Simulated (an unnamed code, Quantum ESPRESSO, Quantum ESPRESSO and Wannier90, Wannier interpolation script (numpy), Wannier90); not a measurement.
**AlRu: intrinsic spin Hall effect**

Wanted: a Wannier model of AlRu with spin–orbit coupling and its spin Hall conductivity.

Method: PBE, plane waves, spinors with spin–orbit coupling; Wannier interpolation, in Quantum ESPRESSO and Wannier90.

**1. Starting point**

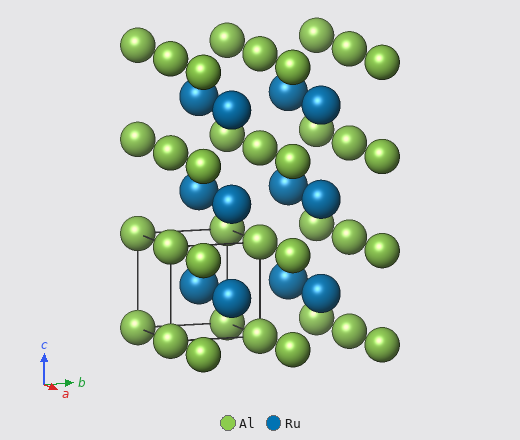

The starting structure, seen slightly off an axis (aluminium green, ruthenium blue). 2×2×3 cells are drawn. Some periodic images of atoms are drawn too.

The cell is taken from the Crystallography Open Database. 

**2. SCF on spinors**

Without spin–orbit coupling the spin Hall conductivity of a non-magnetic crystal vanishes, so the run uses two-component states. It also sets the energy scale for the windows of the Wannier step.

scf.in

```
&control
  calculation = 'scf', prefix = 'w', outdir = './tmp', pseudo_dir = './pseudo'
/
&system
  ibrav = 0, nat = 2, ntyp = 2
  ecutwfc = 71
  occupations = 'smearing', smearing = 'fd', degauss = 0.003675
  nbnd = 37
  noncolin = .true., lspinorb = .true.
/
&electrons
  conv_thr = 1e-09, mixing_beta = 0.4, mixing_mode = 'plain', electron_maxstep = 100
/
CELL_PARAMETERS angstrom
 2.99160000 0.00000000 0.00000000
 0.00000000 2.99160000 0.00000000
 0.00000000 0.00000000 2.99160000
ATOMIC_SPECIES
 Al 1.0 Al.upf
 Ru 1.0 Ru.upf
ATOMIC_POSITIONS crystal
 Al 0.00000000 0.00000000 0.00000000
 Ru 0.50000000 0.50000000 0.50000000
K_POINTS automatic
 7 7 7 0 0 0
```

The run is started by

```
$ OMP_NUM_THREADS=1 mpirun -n 2 pw.x -nk 2 -in scf.in > scf.out
```

Log:

```text
[excerpt: banner, timings and solver notes left out]
Program PWSCF v.7.5 starts
     bravais-lattice index     =            0
     lattice parameter (alat)  =       5.6533  a.u.
     unit-cell volume          =     180.6788 (a.u.)^3
     number of atoms/cell      =            2
     number of atomic types    =            2
     number of electrons       =        19.00
     number of Kohn-Sham states=           37
     kinetic-energy cutoff     =      71.0000  Ry
     charge density cutoff     =     284.0000  Ry
     scf convergence threshold =      1.0E-09
     mixing beta               =       0.4000
     number of iterations used =            8  plain     mixing
     Exchange-correlation= PBE
                           (   1   4   3   4   0   0   0)
     Non magnetic calculation with spin-orbit
     celldm(1)=   5.653305  celldm(2)=   0.000000  celldm(3)=   0.000000
     celldm(4)=   0.000000  celldm(5)=   0.000000  celldm(6)=   0.000000
     crystal axes: (cart. coord. in units of alat)
               a(1) = (   1.000000   0.000000   0.000000 )
               a(2) = (   0.000000   1.000000   0.000000 )
               a(3) = (   0.000000   0.000000   1.000000 )
     reciprocal axes: (cart. coord. in units 2 pi/alat)
               b(1) = (  1.000000  0.000000  0.000000 )
               b(2) = (  0.000000  1.000000  0.000000 )
               b(3) = (  0.000000  0.000000  1.000000 )
     PseudoPot. # 1 for Al read from file:
     ./pseudo/Al.upf
     Pseudo is Norm-conserving + core correction, Zval =  3.0
     Generated using ONCVPSP code by D. R. Hamann
     PseudoPot. # 2 for Ru read from file:
     ./pseudo/Ru.upf
     Pseudo is Norm-conserving + core correction, Zval = 16.0
     Generated using ONCVPSP code by D. R. Hamann
     atomic species   valence    mass     pseudopotential
     Al                3.00     1.00000     Al( 1.00)
     Ru               16.00     1.00000     Ru( 1.00)
     48 Sym. Ops., with inversion, found
   Cartesian axes
     site n.     atom                  positions (alat units)
         1        Al     tau(   1) = (   0.0000000   0.0000000   0.0000000  )
         2        Ru     tau(   2) = (   0.5000000   0.5000000   0.5000000  )
     number of k points=    20  Fermi-Dirac smearing, width (Ry)=  0.0037
                       cart. coord. in units 2pi/alat
        k(    1) = (   0.0000000   0.0000000   0.0000000), wk =   0.0029155
        k(    2) = (   0.0000000   0.0000000   0.1428571), wk =   0.0174927
[... cut ...]
    10.0849  10.0849  12.9292  12.9292  13.0288  13.0288  14.9521  14.9521
    15.2189  15.2189  15.2219  15.2219  21.5343  21.5343  21.5607  21.5607
    22.2107  22.2107  26.7262  26.7262  27.6894  27.6894  27.8387  27.8387
    34.3146  34.3146  34.3455  34.3455  36.6484
          k = 0.2857 0.2857 0.4286 (  1817 PWs)   bands (ev):
   -55.5401 -55.5401 -27.9694 -27.9694 -24.6319 -24.6319 -24.5777 -24.5777
    10.7162  10.7162  12.4879  12.4879  12.5873  12.5873  15.1143  15.1143
    15.3427  15.3427  16.8510  16.8510  19.4041  19.4041  21.9743  21.9743
    23.3515  23.3515  25.4136  25.4136  25.6681  25.6681  28.4424  28.4424
    34.5806  34.5806  34.9833  34.9833  36.8076
          k = 0.2857 0.4286 0.4286 (  1809 PWs)   bands (ev):
   -55.5349 -55.5349 -27.9837 -27.9837 -24.6504 -24.6504 -24.5961 -24.5961
    10.9147  10.9147  12.2269  12.2269  12.3543  12.3543  15.2851  15.2851
    16.9461  16.9461  17.5982  17.5982  19.4313  19.4313  20.6613  20.6613
    22.1059  22.1059  24.8055  24.8055  26.7050  26.7050  26.9989  26.9989
    32.0718  32.0718  36.8066  36.8066  39.1429
          k = 0.4286 0.4286 0.4286 (  1826 PWs)   bands (ev):
   -55.5299 -55.5299 -27.9978 -27.9978 -24.6421 -24.6421 -24.6417 -24.6417
    11.3754  11.3754  11.7188  11.7188  11.7833  11.7833  17.1191  17.1191
    17.2061  17.2061  18.7710  18.7710  19.4186  19.4186  20.7407  20.7407
    20.9463  20.9463  25.0504  25.0504  25.0718  25.0718  25.4877  25.4877
    29.3929  29.3929  40.4345  40.4362  40.4404
     the Fermi energy is    16.2278 ev
!    total energy              =    -206.88325161 Ry
     estimated scf accuracy    <          4.3E-10 Ry
     smearing contrib. (-TS)   =      -0.00119909 Ry
     internal energy E=F+TS    =    -206.88205252 Ry
     The total energy is F=E-TS. E is the sum of the following terms:
     one-electron contribution =     -69.24982831 Ry
     hartree contribution      =      45.50187438 Ry
     xc contribution           =     -36.51725537 Ry
     ewald contribution        =    -146.61684323 Ry
     convergence has been achieved in   8 iterations
     XML data file, charge density, pseudopotentials, collected wavefunctions
     Called by init_run:
     Called by electrons:
     Called by c_bands:
     Called by *egterg:
     Called by h_psi:
                                        0.00s GPU  (     365 calls)
     General routines
     Parallel routines
=------------------------------------------------------------------------------=
   JOB DONE.
=------------------------------------------------------------------------------=
=------------------------------------------------------------------------------=
   JOB DONE.
=------------------------------------------------------------------------------=
```

Wall time 13 s (2 MPI ranks of Arm Neoverse V2, shared host).

Read from the output:

| Quantity | Value |
| --- | --- |
| Fermi energy | 16.23 eV |

The run, held to time reversal, converged; its Fermi energy lies at 16.23 eV on this program's zero.

**3. States along a path**

A path that lies mostly off the mesh serves as the test of the interpolation.

bands.in

```
&control
  calculation = 'bands', prefix = 'w', outdir = './tmp', pseudo_dir = './pseudo', verbosity = 'low'
/
&system
  ibrav = 0, nat = 2, ntyp = 2
  ecutwfc = 71
  occupations = 'smearing', smearing = 'fd', degauss = 0.003675
  nbnd = 37
  noncolin = .true., lspinorb = .true.
/
&electrons
  conv_thr = 1e-09, mixing_beta = 0.4, mixing_mode = 'plain', electron_maxstep = 100, diago_full_acc = .true.
/
CELL_PARAMETERS angstrom
 2.99160000 0.00000000 0.00000000
 0.00000000 2.99160000 0.00000000
 0.00000000 0.00000000 2.99160000
ATOMIC_SPECIES
 Al 1.0 Al.upf
 Ru 1.0 Ru.upf
ATOMIC_POSITIONS crystal
 Al 0.00000000 0.00000000 0.00000000
 Ru 0.50000000 0.50000000 0.50000000
K_POINTS crystal_b
6
 0.00000000 0.00000000 0.00000000 10
 0.00000000 0.50000000 0.00000000 10
 0.50000000 0.50000000 0.00000000 10
 0.00000000 0.00000000 0.00000000 10
 0.50000000 0.50000000 0.50000000 10
 0.00000000 0.50000000 0.00000000 10
```

The run is started by

```
$ OMP_NUM_THREADS=1 mpirun -n 2 pw.x -nk 2 -in bands.in > bands.out
```

Log:

```text
[excerpt: banner, timings and solver notes left out]
[banner, memory and clock lines left out]
     bravais-lattice index     =            0
     lattice parameter (alat)  =       5.6533  a.u.
     unit-cell volume          =     180.6788 (a.u.)^3
     number of atoms/cell      =            2
     number of atomic types    =            2
     number of electrons       =        19.00
     number of Kohn-Sham states=           37
     kinetic-energy cutoff     =      71.0000  Ry
     charge density cutoff     =     284.0000  Ry
     Exchange-correlation= PBE
[...]
30.2677  30.2677  33.4467  33.4467  34.9513
          k = 0.0000 0.5000 0.0000 (  1840 PWs)   bands (ev):
   -55.5584 -55.5584 -27.9217 -27.9217 -24.6194 -24.6194 -24.4563 -24.4563
    10.3602  10.3602  10.7116  10.7116  13.4225  13.4225  14.5379  14.5379
    14.6591  14.6591  16.6467  16.6467  18.5009  18.5009  23.6829  23.6829
    27.1388  27.1388  27.3738  27.3738  28.8766  28.8766  28.9706  28.9706
    29.5351  29.5351  32.8686  32.8686  35.0242
     XML data file, pseudopotentials, collected wavefunctions
                                        0.00s GPU  (    1075 calls)
                                        0.00s GPU  (    1075 calls)
```

Wall time 30 s (2 MPI ranks).

**4. States on the Wannier mesh**

This interface needs every point of a uniform mesh, without symmetry, and many empty states for the outer window.

nscf.in

```
&control
  calculation = 'nscf', prefix = 'w', outdir = './tmp', pseudo_dir = './pseudo', verbosity = 'low'
/
&system
  ibrav = 0, nat = 2, ntyp = 2
  ecutwfc = 71
  occupations = 'smearing', smearing = 'fd', degauss = 0.003675
  nbnd = 62
  noncolin = .true., lspinorb = .true.
  nosym = .true., noinv = .true.
/
&electrons
  conv_thr = 1e-09, mixing_beta = 0.4, mixing_mode = 'plain', electron_maxstep = 100, diago_full_acc = .true.
/
CELL_PARAMETERS angstrom
 2.99160000 0.00000000 0.00000000
 0.00000000 2.99160000 0.00000000
 0.00000000 0.00000000 2.99160000
ATOMIC_SPECIES
 Al 1.0 Al.upf
 Ru 1.0 Ru.upf
ATOMIC_POSITIONS crystal
 Al 0.00000000 0.00000000 0.00000000
 Ru 0.50000000 0.50000000 0.50000000
K_POINTS crystal
125
 0.0000000000 0.0000000000 0.0000000000 0.00800000
 0.0000000000 0.0000000000 0.2000000000 0.00800000
 0.0000000000 0.0000000000 0.4000000000 0.00800000
 ... (the rest of the uniform mesh)
```

The run is started by

```
$ OMP_NUM_THREADS=1 mpirun -n 2 pw.x -nk 2 -in nscf.in > nscf.out
```

Log:

```text
[excerpt: banner, timings and solver notes left out]
[banner, memory and clock lines left out]
     bravais-lattice index     =            0
     lattice parameter (alat)  =       5.6533  a.u.
     unit-cell volume          =     180.6788 (a.u.)^3
     number of atoms/cell      =            2
     number of atomic types    =            2
     number of electrons       =        19.00
     number of Kohn-Sham states=           62
     kinetic-energy cutoff     =      71.0000  Ry
     charge density cutoff     =     284.0000  Ry
[...]
Dense  grid:    14531 G-vectors     FFT dimensions: (  32,  32,  32)
     The potential is recalculated from file :
     ./tmp/w.save/charge-density
     Starting wfcs are   28 randomized atomic wfcs +   34 random wfcs
     Band Structure Calculation
     End of band structure calculation
     Number of k-points >= 100: set verbosity='high' to print the bands.
     the Fermi energy is    16.3419 ev
     (compare with:    16.2278 eV, computed in scf)
     XML data file, pseudopotentials, collected wavefunctions
                                        0.00s GPU  (    2635 calls)
                                        0.00s GPU  (    2635 calls)
```

It took 2.7 min on 2 MPI ranks.

**5. Overlaps, projections and spin matrices**

Overlaps between neighbouring points give spreads and the position operator; the spin matrices serve the spin current.

pw2wan.in

```
&inputpp
  outdir = './tmp', prefix = 'w', seedname = 'w'
  write_mmn = .true., write_amn = .true., write_spn = .true., spn_formatted = .true.
/
```

The run is started by

```
$ OMP_NUM_THREADS=1 mpirun -n 2 pw2wannier90.x -in pw2wan.in > pw2wannier90.out
```

Log:

```text
[excerpt: banner, timings and solver notes left out]
[banner, memory and clock lines left out]
     Reading nscf_save data
     ./tmp/w.save/
     IMPORTANT: XC functional enforced from input :
     Exchange-correlation= PBE
                           (   1   4   3   4   0   0   0)
     Any further DFT definition will be discarded
     Please, verify this is what you really want
     Reading collected, re-writing distributed wavefunctions
      Spin CASE ( non-collinear )
  Wannier mode is: standalone
  -----------------
  *** Reading nnkp
  -----------------
[...]
0.000000    0.000000    0.000000  1  1  1    1.000000
[... cut ...]
  *** Compute  A projections
  Number of local k points =      125
  AMN calculated
  ---------------
  *** Compute  M
  ---------------
  Number of local k points =      125
  MMN calculated
  ------------------
  *** Compute  Spin
  ------------------
  Number of local k points =      125
  SPIN calculated
  *** Orbital terms are not computed
  *** SHC terms are not computed
  ----------------
  *** Write bands
  ----------------
  *** Plot info is not printed
  *** Parity info is not printed
  ------------
  *** Stop pp
  ------------
     Internal routines:
     Internal routines:
```

The job ended after 35 s (2 MPI ranks; 69 s of CPU time).

**6. Wannier90**

Wannier90 first disentangles the subspace, then fixes the gauge.

w.win

```
num_wann = 26
num_bands = 54
exclude_bands = 1-8
dis_win_max = 52.15
dis_froz_max = 19.23
dis_num_iter = 200
dis_conv_tol = 1e-7
dis_mix_ratio = 0.8
num_iter = 200
conv_tol = 1e-6
conv_window = 4
num_print_cycles = 50
guiding_centres = true
spinors = true
spn_formatted = true
write_u_matrices = true
begin projections
f=0.000000,0.000000,0.000000:s;p
f=0.500000,0.500000,0.500000:s;p;d
end projections
begin unit_cell_cart
ang
 2.99160000 0.00000000 0.00000000
 0.00000000 2.99160000 0.00000000
 0.00000000 0.00000000 2.99160000
end unit_cell_cart
begin atoms_frac
Al 0.00000000 0.00000000 0.00000000
Ru 0.50000000 0.50000000 0.50000000
end atoms_frac
mp_grid = 5 5 5
begin kpoints
 0.0000000000 0.0000000000 0.0000000000
 0.0000000000 0.0000000000 0.2000000000
 0.0000000000 0.0000000000 0.4000000000
 ... (the rest of the uniform mesh)
end kpoints
```

The run is started by

```
$ OMP_NUM_THREADS=1 mpirun -n 2 wannier90.x w > wannier90.out
```

Log:

```text
[excerpt: banners, tables of k-points and intermediate centres left out]
                                    SYSTEM
                                    ------
                              Lattice Vectors (Ang)
                    a_1     2.991600   0.000000   0.000000
                    a_2     0.000000   2.991600   0.000000
                    a_3     0.000000   0.000000   2.991600
                   Unit Cell Volume:      26.77383  (Ang^3)
                        Reciprocal-Space Vectors (Ang^-1)
                    b_1     2.100276   0.000000   0.000000
                    b_2     0.000000   2.100276   0.000000
                    b_3     0.000000   0.000000   2.100276
 *----------------------------------------------------------------------------*
 |   Site       Fractional Coordinate          Cartesian Coordinate (Ang)     |
 +----------------------------------------------------------------------------+
 | al   1   0.00000   0.00000   0.00000   |    0.00000   0.00000   0.00000    |
 | ru   1   0.50000   0.50000   0.50000   |    1.49580   1.49580   1.49580    |
 *----------------------------------------------------------------------------*
                                ------------
                                K-POINT GRID
                                ------------
             Grid size =  5 x  5 x  5      Total points =  125
 *---------------------------------- MAIN ------------------------------------*
 |  Number of Wannier Functions               :                26             |
 |  Number of Objective Wannier Functions     :                26             |
 |  Number of input Bloch states              :                54             |
[... cut ...]
[... further iterations ...]
 Initial State
[... further iterations ...]
    100    -0.349E-01     0.1334660691       30.5034112096       9.68  <-- CONV
    150    -0.197E-02     0.0465534785       29.8868275813      11.70  <-- CONV
    200    -0.290E-03     0.0120472319       29.8447053644      13.72  <-- CONV
 Final State
  WF centre and spread    1  ( -0.265472, -0.373359,  0.302854 )     1.19877556
  WF centre and spread    2  (  0.314817,  0.379036,  0.240731 )     1.19389592
  WF centre and spread    3  ( -0.114580, -0.073508, -0.529779 )     1.21192108
  WF centre and spread    4  (  0.053927,  0.034043, -0.542400 )     1.20132284
  WF centre and spread    5  (  0.539803, -0.053848,  0.070852 )     1.20558848
  WF centre and spread    6  ( -0.524886,  0.082850,  0.128503 )     1.19959699
  WF centre and spread    7  ( -0.149104,  0.506588,  0.146302 )     1.20179498
  WF centre and spread    8  (  0.146960, -0.501787,  0.161399 )     1.19800702
  WF centre and spread    9  (  2.151962,  1.176334,  1.457350 )     1.23377400
  WF centre and spread   10  (  1.503314,  1.493082,  2.233110 )     1.21983811
  WF centre and spread   11  (  1.462033,  1.539028,  0.758469 )     1.22446336
  WF centre and spread   12  (  0.768666,  1.543319,  1.474175 )     1.22258058
  WF centre and spread   13  (  1.833752,  2.084607,  1.514958 )     1.22081501
  WF centre and spread   14  (  2.227030,  1.487521,  1.484463 )     1.21729519
  WF centre and spread   15  (  0.969512,  1.016212,  1.486548 )     1.23062591
  WF centre and spread   16  (  1.447974,  0.760356,  1.487395 )     1.22580951
  WF centre and spread   17  (  1.520435,  1.466360,  2.228138 )     1.21485343
  WF centre and spread   18  (  1.507787,  1.497598,  0.770457 )     1.22143258
  WF centre and spread   19  (  1.502542,  1.496078,  1.488524 )     0.91737081
  WF centre and spread   20  (  1.482208,  1.496001,  1.518521 )     0.91940100
  WF centre and spread   21  (  1.495607,  1.478220,  1.457950 )     0.92121215
  WF centre and spread   22  (  1.495787,  1.495733,  1.502690 )     0.91748140
  WF centre and spread   23  (  1.529435,  1.284338,  1.519610 )     0.97106494
  WF centre and spread   24  (  1.513796,  2.220057,  1.494713 )     1.21589036
  WF centre and spread   25  (  1.000596,  1.930467,  1.548600 )     1.21933764
  WF centre and spread   26  (  1.514810,  1.467302,  1.495856 )     0.92055652
  Sum of centres and spreads ( 26.928709, 26.932629, 26.899988 )    29.84470536
         Spreads (Ang^2)       Omega I      =    23.056787703
        ================       Omega D      =     0.012250252
                               Omega OD     =     6.775667409
    Final Spread (Ang^2)       Omega Total  =    29.844705364
 Writing checkpoint file w.chk... done
 *---------------------------------------------------------------------------*
 |                               PLOTTING                                    |
 *---------------------------------------------------------------------------*
 *===========================================================================*
 *===========================================================================*
 All done: wannier90 exiting
```

Numbers from this step:

| Property | Result |
| --- | --- |
| gauge-invariant spread | 23.06 Å² |
| diagonal spread | 0.01225 Å² |
| off-diagonal spread | 6.776 Å² |
| total spread | 29.84 Å² |

(Part 1 of 2 ends here.)

[Logs and program files are shortened in this print: banners, set-up blocks, solver, clock and traceback lines can be left out without a mark of their own.]

[Logs are printed without paths, hosts, clocks, repeated set-up lines and the standing remarks that a program may print on its own settings, such as how far it seeks lower states.]

[Hosts, paths, dates, database ids (printed as entryN), source tags and the programs' standing remarks are cut or masked in the printed files.]

[Where a cell is said to come from a database of computed structures, the database is the Materials Project.]

[Lattice constants of own cells that a recipe calls measured were typed without a cited source.]
